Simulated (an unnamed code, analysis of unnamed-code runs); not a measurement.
**Hyperfine coupling of the H centre (neutral interstitial F) in CaF2 (r2SCAN)**

How near does this set-up come to the measured hyperfine coupling? Subject: H centre (neutral interstitial F) in CaF2. Set-up: r2SCAN, 108-site cell, r2SCAN lattice, 500 eV, k: the single point 1/4 1/4 1/4. The model is a cell of 108 host atoms with 1 F put in. The isotropic coupling follows from the spin density at the nucleus, the nuclear g-factor and the total spin. A meta-GGA costs about twice a GGA and mends lattice constants and part of the gap.

What was measured. 19F on the interstitial side, contact part, printed as 230 G: 644.6 MHz, by EPR (spin resonance) (quoted in “Geometry and charge distribution of H centres in the fluorite structure”, 1981, S Parker, K S Song, C R A Catlow and A M Stoneham, quoting earlier work (1974)). 19F on the lattice side, contact part, printed as 221 G: 619.4 MHz, by EPR (spin resonance) (quoted in “Geometry and charge distribution of H centres in the fluorite structure”, 1981, S Parker, K S Song, C R A Catlow and A M Stoneham, quoting earlier work (1974)).

Main program and level: unnamed code; plane-wave PAW DFT, r2SCAN; relaxation of all atoms of a defect supercell.

## Step 1: The structure

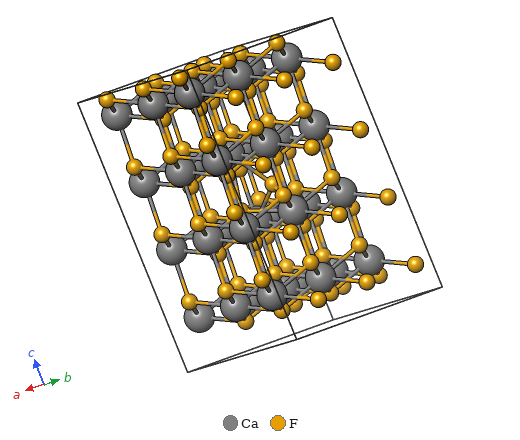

The cell as given, slightly off an axis (calcium grey, fluorine orange).

The cell holds 109 atoms: 36 Ca and 73 F. Cell: a = 11.537 Å, b = 11.537 Å, c = 15.383 Å, α = 60.0°, β = 60.0°, γ = 60.0°. It derives from CaF2 (space group Fm-3m). Nearest the centre at fractional (0.332, 0.445, 0.584): F109 at 0.80 Å, F56 at 1.15 Å, Ca58 at 2.22 Å, Ca67 at 2.22 Å, Ca55 at 2.22 Å, F9 at 2.35 Å, F21 at 2.35 Å, F18 at 2.35 Å.

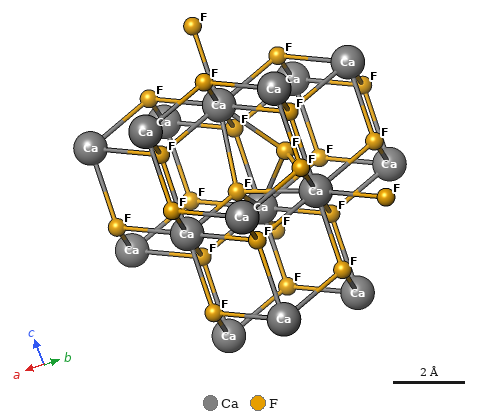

The atoms within 5 Å of the centre.

The host's primitive cell comes from a first run (plane-wave PAW DFT, r2SCAN; relaxation of the host's cell and atoms): vectors of 3.846, 3.846 and 3.846 Å. That is 13.41 Å³ an atom, 1.3 % under the diffraction cell's volume. The supercell is built on it.

## Step 2: Relaxation, charge 0

Every later number rests on the structure around the defect, so the atoms are relaxed at the host's lattice first.

relax/input.yaml reads:

```yaml
relax:
  f_tol: 0.02
  max_steps: 80
  escape_saddle: false
crystal:
  lattice:
    - [0.0, 8.15821293, 8.15821293]
    - [8.15821293, 0.0, 8.15821293]
    - [10.87761723, 10.87761723, 0.0]
  atoms:
    - { symbol: Ca, position: [0.0, 0.0, 0.0] }
    - { symbol: F, position: [0.083333333, 0.083333333, 0.0625] }
[... 3 atom lines left out ...]
    - { symbol: F, position: [0.25, 0.25, 0.4375] }
[... 2 atom lines left out ...]
    - { symbol: F, position: [0.25, 0.25, 0.6875] }
[... 1 atom line left out ...]
    - { symbol: F, position: [0.083333333, 0.083333333, 0.8125] }
    - { symbol: F, position: [0.25, 0.25, 0.9375] }
[... 5 atom lines left out ...]
    - { symbol: F, position: [0.25, 0.583333333, 0.4375] }
[... 1 atom line left out ...]
    - { symbol: F, position: [0.083333333, 0.416666667, 0.5625] }
    - { symbol: F, position: [0.25, 0.583333333, 0.6875] }
    - { symbol: Ca, position: [0.0, 0.333333333, 0.75] }
    - { symbol: F, position: [0.083333333, 0.416666667, 0.8125] }
[... 5 atom lines left out ...]
    - { symbol: F, position: [0.083333333, 0.75, 0.3125] }
    - { symbol: F, position: [0.25, 0.916666667, 0.4375] }
    - { symbol: Ca, position: [0.0, 0.666666667, 0.5] }
    - { symbol: F, position: [0.083333333, 0.75, 0.5625] }
[... 1 atom line left out ...]
    - { symbol: Ca, position: [0.0, 0.666666667, 0.75] }
    - { symbol: F, position: [0.083333333, 0.75, 0.8125] }
[... 6 atom lines left out ...]
    - { symbol: F, position: [0.583333333, 0.25, 0.4375] }
[... 1 atom line left out ...]
    - { symbol: F, position: [0.416666667, 0.083333333, 0.5625] }
    - { symbol: F, position: [0.583333333, 0.25, 0.6875] }
    - { symbol: Ca, position: [0.333333333, 0.0, 0.75] }
    - { symbol: F, position: [0.416666667, 0.083333333, 0.8125] }
[... 5 atom lines left out ...]
    - { symbol: F, position: [0.416666667, 0.416666667, 0.3125] }
    - { symbol: F, position: [0.583333333, 0.583333333, 0.4375] }
    - { symbol: Ca, position: [0.333333333, 0.333333333, 0.5] }
    - { symbol: F, position: [0.45382554, 0.404280376, 0.553210282] }
    - { symbol: F, position: [0.583333333, 0.583333333, 0.6875] }
    - { symbol: Ca, position: [0.333333333, 0.333333333, 0.75] }
    - { symbol: F, position: [0.416666667, 0.416666667, 0.8125] }
[... 4 atom lines left out ...]
    - { symbol: Ca, position: [0.333333333, 0.666666667, 0.25] }
    - { symbol: F, position: [0.416666667, 0.75, 0.3125] }
[... 1 atom line left out ...]
    - { symbol: Ca, position: [0.333333333, 0.666666667, 0.5] }
    - { symbol: F, position: [0.416666667, 0.75, 0.5625] }
    - { symbol: F, position: [0.583333333, 0.916666667, 0.6875] }
    - { symbol: Ca, position: [0.333333333, 0.666666667, 0.75] }
[... 8 atom lines left out ...]
    - { symbol: Ca, position: [0.666666667, 0.0, 0.5] }
    - { symbol: F, position: [0.75, 0.083333333, 0.5625] }
[... 1 atom line left out ...]
    - { symbol: Ca, position: [0.666666667, 0.0, 0.75] }
[... 5 atom lines left out ...]
    - { symbol: Ca, position: [0.666666667, 0.333333333, 0.25] }
    - { symbol: F, position: [0.75, 0.416666667, 0.3125] }
[... 1 atom line left out ...]
    - { symbol: Ca, position: [0.666666667, 0.333333333, 0.5] }
    - { symbol: F, position: [0.75, 0.416666667, 0.5625] }
    - { symbol: F, position: [0.916666667, 0.583333333, 0.6875] }
    - { symbol: Ca, position: [0.666666667, 0.333333333, 0.75] }
[... 5 atom lines left out ...]
    - { symbol: Ca, position: [0.666666667, 0.666666667, 0.25] }
[... 2 atom lines left out ...]
    - { symbol: Ca, position: [0.666666667, 0.666666667, 0.5] }
[... 5 atom lines left out ...]
    - { symbol: F, position: [0.247542, 0.473041, 0.604781] }
basis:
  ecutwfc: 500
  xc_grid: 2
hamiltonian:
  xc: r2scan
kpoints:
  mp_grid: { grid: [1, 1, 1], shift: [0.25, 0.25, 0.25] }
magnetization:
  spin_polarized: true
  initial_magnetization: 1
  spin_locking: { lock_magnetization: hard }
scf:
  occupations: { method: fermi_dirac, width: 0.01 }
  max_iter: 120
output:
  forces: true
checkpoint:
  write: "../relax.run"
  compress: false
  write_wavefunctions: true
  write_every: 100000
```

The run is started by

```
dft run input.yaml --threads 4 --pin off --max-ram 7536MiB --backend cpu --events-out ev --progress --plain --runs-dir out
```

Numbers of over 12 decimals in the logs are rounded to 6 here.

The program printed:

```text
[... repeated set-up lines and file paths are left out, and long positions are rounded to six places ...]
Warning: This run holds its total moment fixed (magnetization.spin_locking.lock_magnetization: hard) and mixes its density by anderson or broyden (scf.mixing.algorithm, typed or taken by auto). [...]
Engine: dft, aarch64-unknown-linux-gnu
Pseudopotentials: kind: paw
Pseudopotential: Ca, paw, valence charge 10, recommended cutoff 500 eV (meta_gga), Ca.paw
Pseudopotential: F, paw, valence charge 7, recommended cutoff 500 eV (meta_gga), F.paw
Functional definition: r2SCAN
  parameter k0 = 0.174
  parameter k1 = 0.065
  parameter a1 = 4.9479
  exchange = r2scan_x(k0 = k0, k1 = k1, a1 = a1)
  correlation = r2scan_c
Crystal: 109 atoms, lattice volume = 1447.951 Å³
Basis set: ecut = 500 eV, 36685 PW (Γ), exchange–correlation on 180×180×240 points (8 copies of the dense FFT grid, shifted against one another)
Bands: 545, of which v1, the nominal top of the filled ones, is band 436 counted from 1 (435 counted from 0)
Symmetry: 1 space group operations
Space group: P1 (ITA 1), of the structure as read, at distance tolerance 1.1e-4 Å
Magnetic group: BNS 1.1 (UNI 1), of the structure as read, at distance tolerance 1.1e-4 Å
k-points: 1
Non-local potential: Ca, projectors of the file, l = 0: 3, l = 1: 2, l = 2: 2
Non-local potential: F, projectors of the file, l = 0: 2, l = 1: 2, l = 2: 1
PAW form: soft (Blöchl's): semilocal exchange-correlation on the pseudo side does not see the compensation charge
PAW frozen core: Ca, regenerated for the run's functional (the file was generated under x = pbe(κ = 0.804, μ = 0.219515), c = pbe(β = 0.066725))
PAW frozen core: F, regenerated for the run's functional (the file was generated under x = pbe(κ = 0.804, μ = 0.219515), c = pbe(β = 0.066725))
PAW one-centre angular grid: Ca, 302 points (default); XC on 160 Gauss nodes
PAW one-centre angular grid: F, 302 points (default); XC on 160 Gauss nodes
Initial density: superposition of atomic densities (chi_scale 0.1, normalization cell, long waves kept (reshape's long-wave potential 0.36 eV rms))
Starting moments: Σ|m| = 1 μB on 109 of 109 sites
Initial wavefunctions: pseudopotential atomic-orbital guess
Functional: x = r2scan, c = r2scan; τ floored in thin density (d = 2e-4 eV/Å³)
SCF iter   1: F=—  HF=-125022.186456 eV  |F-HF|=—  |Δ(HF+E_count)|=         —  Δρ=6.97e-2 (↑6.63e-2 ↓6.97e-2)  dr2=2.64e2  dr2_τ=1.43e0  dr2_m=1.09e0  M=1.000 μB ∫|m|=1.120 μB  β_m=1.20  ethr=3.10e-3  ⟨swp⟩=11.0  Hψ=6446  notcnv=0
preconditioner: auto → Resta (q_TF=auto, 2.507 Å⁻¹)  ε∞=8.4  [insulator: Δε(μ)=0.932 eV  Ē_g=7.520 eV  σ=0.010 eV  W_gap=1.00  n_scr=386 (ndim 8)  ℏωp=20.4 eV  f_vac=0.000  D(μ)=0.00/eV (n_scr^D=0)  ε∞_Penn≈8.4]
spin=Collinear: Resta preconditioning applied to the charge; magnetization (m = ρ↑ − ρ↓) channel mixes plain (no charge-response kernel on spin).
SCF iter   2: F=—  HF=-124965.492925 eV  |F-HF|=—  |Δ(HF+E_count)|=    5.67e1  Δρ=3.09e-2 (↑3.08e-2 ↓3.09e-2)  dr2=7.76e1  dr2_τ=7.69e-1  dr2_m=6.81e-3  M=1.000 μB ∫|m|=1.108 μB  β_m=1.20  ethr=3.10e-3  ⟨swp⟩=4.0  Hψ=2179  notcnv=0  defer=202  κ⁻¹=1.0e0(r=1)
SCF iter   3: F=—  HF=-124943.466847 eV  |F-HF|=—  |Δ(HF+E_count)|=    2.20e1  Δρ=1.55e-2 (↑1.55e-2 ↓1.55e-2)  dr2=2.27e1  dr2_τ=9.90e-2  dr2_m=1.69e-2  M=1.000 μB ∫|m|=1.100 μB  β_m=1.20  ethr=3.10e-3  ⟨swp⟩=5.0  Hψ=2153  notcnv=0  defer=210  κ⁻¹=3.9e-2(r=2)
SCF iter   4: F=—  HF=-124937.899651 eV  |F-HF|=—  |Δ(HF+E_count)|=    5.57e0  Δρ=9.07e-3 (↑9.01e-3 ↓9.07e-3)  dr2=5.59e0  dr2_τ=6.90e-2  dr2_m=1.23e-2  M=1.000 μB ∫|m|=1.121 μB  β_m=1.20  ethr=2.61e-3  ⟨swp⟩=4.5  Hψ=2145  notcnv=0  defer=210  κ⁻¹=1.4e-2(r=3)
SCF iter   5: F=—  HF=-124937.111435 eV  |F-HF|=—  |Δ(HF+E_count)|=   7.88e-1  Δρ=5.31e-3 (↑5.28e-3 ↓5.31e-3)  dr2=1.31e0  dr2_τ=3.30e-2  dr2_m=6.26e-3  M=1.000 μB ∫|m|=1.111 μB  β_m=1.20  ethr=6.42e-4  ⟨swp⟩=5.5  Hψ=1968  notcnv=0  defer=210  κ⁻¹=1.7e-3(r=4)
SCF iter   6: F=—  HF=-124937.278793 eV  |F-HF|=—  |Δ(HF+E_count)|=   1.67e-1  Δρ=2.66e-3 (↑2.66e-3 ↓2.56e-3)  dr2=3.85e-1  dr2_τ=6.44e-3  dr2_m=1.26e-2  M=1.000 μB ∫|m|=1.111 μB  β_m=1.20  ethr=1.50e-4  ⟨swp⟩=5.0  Hψ=2078  notcnv=0  defer=210  κ⁻¹=8.9e-4(r=5)
SCF iter   7: F=—  HF=-124937.346469 eV  |F-HF|=—  |Δ(HF+E_count)|=   6.77e-2  Δρ=1.73e-3 (↑1.08e-3 ↓1.73e-3)  dr2=1.08e-1  dr2_τ=2.47e-3  dr2_m=4.91e-3  M=1.000 μB ∫|m|=1.107 μB  β_m=1.20  ethr=4.42e-5  ⟨swp⟩=9.0  Hψ=1727  notcnv=0  defer=210  κ⁻¹=4.5e-4(r=6)
SCF iter   8: F=—  HF=-124937.354682 eV  |F-HF|=—  |Δ(HF+E_count)|=   8.21e-3  Δρ=9.40e-4 (↑9.40e-4 ↓9.16e-4)  dr2=5.56e-2  dr2_τ=1.06e-3  dr2_m=1.83e-4  M=1.000 μB ∫|m|=1.107 μB  β_m=1.20  ethr=1.24e-5  ⟨swp⟩=7.0  Hψ=2092  notcnv=0  defer=210  κ⁻¹=1.7e-4(r=7)
SCF iter   9: F=—  HF=-124937.365663 eV  |F-HF|=—  |Δ(HF+E_count)|=   1.10e-2  Δρ=7.16e-4 (↑6.28e-4 ↓7.16e-4)  dr2=2.28e-2  dr2_τ=5.72e-4  dr2_m=2.16e-4  M=1.000 μB ∫|m|=1.106 μB  β_m=1.20  ethr=6.39e-6  ⟨swp⟩=7.0  Hψ=1723  notcnv=0  defer=215  κ⁻¹=1.8e-5(r=8)
[...]
relax step   4: F+E_penalty+E_count = -124938.26083407 eV  Δ(F+E_penalty+E_count) = -7.147e-2 eV  max|allowed force component| = 1.636e-1 eV/Å  Δτ_max = 0.2000 Å  (10 SCF iters, dr2 threshold 4.84e-6 eV, accepted)
relax step   5: F+E_penalty+E_count = -124938.27904152 eV  Δ(F+E_penalty+E_count) = -1.821e-2 eV  max|allowed force component| = 3.492e-2 eV/Å  Δτ_max = 0.0562 Å  (9 SCF iters, dr2 threshold 2.36e-6 eV, accepted)
relax step   6: F+E_penalty+E_count = -124938.28195788 eV  Δ(F+E_penalty+E_count) = -2.916e-3 eV  max|allowed force component| = 1.491e-2 eV/Å  Δτ_max = 0.0213 Å  (10 SCF iters, accepted)
[...]
relax step   7: F+E_penalty+E_count = -124938.28270187 eV  Δ(F+E_penalty+E_count) = -7.440e-4 eV  max|allowed force component| = 1.823e-2 eV/Å  Δτ_max = 0.0160 Å  (10 SCF iters, accepted)
NSCF: frozen V_eff on 1 k-points
the band table was solved once a step of the walk had ended and its energy, with any forces and stress, was formed, with the checks that follow a solve (4100 applications of the Hamiltonian). They found nothing against the state; [...]
iter 1 solved again at ethr=4.13e-12 eV; its pass at ethr=3.10e-3 eV (dr2=3.60e-8 eV) is discarded
SCF iter   1: F=—  HF=-124938.282702 eV  |F-HF|=—  |Δ(HF+E_count)|=         —  Δρ=1.02e-6 (↑1.02e-6 ↓1.02e-6)  dr2=3.60e-8  dr2_τ=1.28e-9  dr2_m=1.40e-10  M=1.000 μB ∫|m|=1.109 μB  β_m=1.20  ethr=4.13e-12  ⟨swp⟩=3.0  Hψ=3883  notcnv=0
SCF iter   2: F=-124938.282702 eV  HF=-124938.282702 eV  |F-HF|=9.58e-9  |Δ(HF+E_count)|=   8.89e-9  Δρ=7.42e-7 (↑7.42e-7 ↓7.35e-7)  dr2=1.99e-8  dr2_τ=6.64e-10  dr2_m=5.90e-12  M=1.000 μB ∫|m|=1.109 μB  ethr=4.13e-12  ⟨swp⟩=2.0  Hψ=1963  notcnv=0
SCF 8 converged in 2 iterations: F = -124938.282702 eV  dr2 = 1.99e-8
NSCF: frozen V_eff on 1 k-points
the band table was solved once a step of the walk had ended and its energy, with any forces and stress, was formed, with the checks that follow a solve (3039 applications of the Hamiltonian). They found nothing against the state; [...]
SCF converged after 2 iterations
Stability not checked: this state was not tested for a lower state beside it, because the mixer in use, unlike msr1, does not test its closes by its own steps (another_mixer; see scf.mixing.algorithm and scf.lower_state_search)
Magnetization: 1.0000 μB (436.0000 up, 435.0000 down)
Absolute magnetization: 1.1121 μB (∫|ρ↑−ρ↓|, with the PAW one-centre terms)
Spin contamination: 0.0042 ħ² per cell (⟨S²⟩ above its minimum at these occupations)
Per-site moments (μB) at R_I (Å): [(5.688463989127089e-7, 0.964882), (3.3323013163568433e-7, 0.968801), (-3.9776768579647256e-8, 0.968987), [... 106 left out ...]
Free energy (F): -124938.282702 eV
Harris-Foulkes:  -124938.282702 eV  (|F-HF|=9.58e-9)
Internal energy: -124938.282702 eV  (E = F + TS)
E sigma→0 (E₀):  -124938.282702 eV
Fermi energy:    3.469515 (↑ 7.015185, ↓ 3.467558) eV
--- Per-component energies (eV) ---
  E_band       = -7419.777338
  E_kinetic    = 25302.643190
  E_local      = -64495.908323  (includes V_loc(G=0)·N_el)
  E_nonlocal   = 7577.495897
  E_hartree    = 22999.771256
  E_xc         = -10788.730593
  E_vxc        = -15576.101743  (∫ρ·V_xc dr)
  E_paw        = -45921.235573  (= ΣΔE_a)
  E_vpaw       = -7275.499015  (= ΣTr[D̂ρ^β])
  E_aug_tail   = 0.078005  (compensation charges beyond the density's cutoff)
  E_vtau       = 1047.972477  (kinetic-family band-sum trace: ∫τ·v_τ [+ j·A + Jᵃ·Aᵃ] dr)
  E_ewald      = -59602.161030
  E_core_change = -10.235531  (= ΣΔE_core)
  E_smearing   = -0.000000  (= −TS)
  E_closure    = 0.000000  (closes the sum)
  Σ components = -124938.282702   (vs F -124938.282702, Δ=0.00e0)
--- Forces (eV/Å), atoms counted from 1 ---
  atom   1  Ca     0.00051257    -0.00161898     0.00030873
  atom   2  F      0.00216085    -0.00291849    -0.00007124
  [... 6 atoms left out ...]
  atom   9  F      0.00329873    -0.00381896     0.00027233
  [... 8 atoms left out ...]
  atom  18  F      0.00209497     0.00018919    -0.00268003
  [... 2 atoms left out ...]
  atom  21  F     -0.00028439    -0.00374120    -0.00338230
  [... 1 atom left out ...]
  atom  23  F      0.00007663    -0.00100498     0.00010412
  [... 31 atoms left out ...]
  atom  55  Ca     0.00171998     0.00139070     0.00145297
  atom  56  F     -0.01754793     0.01681072     0.01726989
  [... 1 atom left out ...]
  atom  58  Ca    -0.00167320    -0.00066858     0.00192967
  [... 8 atoms left out ...]
  atom  67  Ca    -0.00137633     0.00112485    -0.00133475
  [... 23 atoms left out ...]
  atom  91  Ca     0.00758449    -0.00998131    -0.00784687
  [... 17 atoms left out ...]
  atom 109  F      0.01599647    -0.01522717    -0.01593257
  max |Σ_I F_I| component: 7.66e-2 eV/Å
--- Band table (eV) ---
  k-point 0 ↑: bands = ["-34.3773", "-34.3680", "-34.3667", "-34.3641", [... 537 left out ...] "13.9191", "14.0215", "14.0339", "14.0726"]
  k-point 0 ↓: bands = ["-34.3785", "-34.3697", "-34.3684", "-34.3626", [... 537 left out ...] "13.9230", "14.0249", "14.0366", "14.0768"]
--- Relaxed structure (7 steps of the walk, 7 accepted, 0 SCFs on fresh bases) ---
  F+E_penalty+E_count = -124938.28270187 eV   max|allowed force component| = 1.823e-2 eV/Å
  atoms:
    - { symbol: Ca, position: [0.000220, -0.000523, 0.000111] }
    - { symbol: F, position: [0.083697, 0.082311, 0.062947] }
    [... 6 atoms left out ...]
    - { symbol: F, position: [0.255207, 0.233993, 0.691633] }
    [... 8 atoms left out ...]
    - { symbol: F, position: [0.254983, 0.588851, 0.425512] }
    [... 2 atoms left out ...]
    - { symbol: F, position: [0.255308, 0.588629, 0.691555] }
    [... 1 atom left out ...]
    - { symbol: F, position: [0.080636, 0.413350, 0.819570] }
    [... 31 atoms left out ...]
    - { symbol: Ca, position: [0.327968, 0.333075, 0.499844] }
    - { symbol: F, position: [0.408470, 0.419323, 0.564622] }
    [... 1 atom left out ...]
    - { symbol: Ca, position: [0.328000, 0.332957, 0.754598] }
    [... 8 atoms left out ...]
    - { symbol: Ca, position: [0.328096, 0.672491, 0.499736] }
    [... 23 atoms left out ...]
    - { symbol: Ca, position: [0.673266, 0.331340, 0.498103] }
    [... 17 atoms left out ...]
    - { symbol: F, position: [0.194018, 0.490866, 0.618217] }
```

The job ended after 22 min (4 threads of Arm Neoverse V2, shared host; peak memory 6.5 GiB).

[end of part 1 of 2]

[Logs are printed without paths, hosts, clocks, repeated set-up lines and the standing remarks that a program may print on its own settings, such as how far it seeks lower states.]

[Hosts, paths, dates, database ids (printed as entryN), source tags and the programs' standing remarks are cut or masked in the printed files.]

[For some hosts the program warned that the k-mesh of the response run may be too coarse for force constants and the static dielectric constant; such warnings are not shown here.]
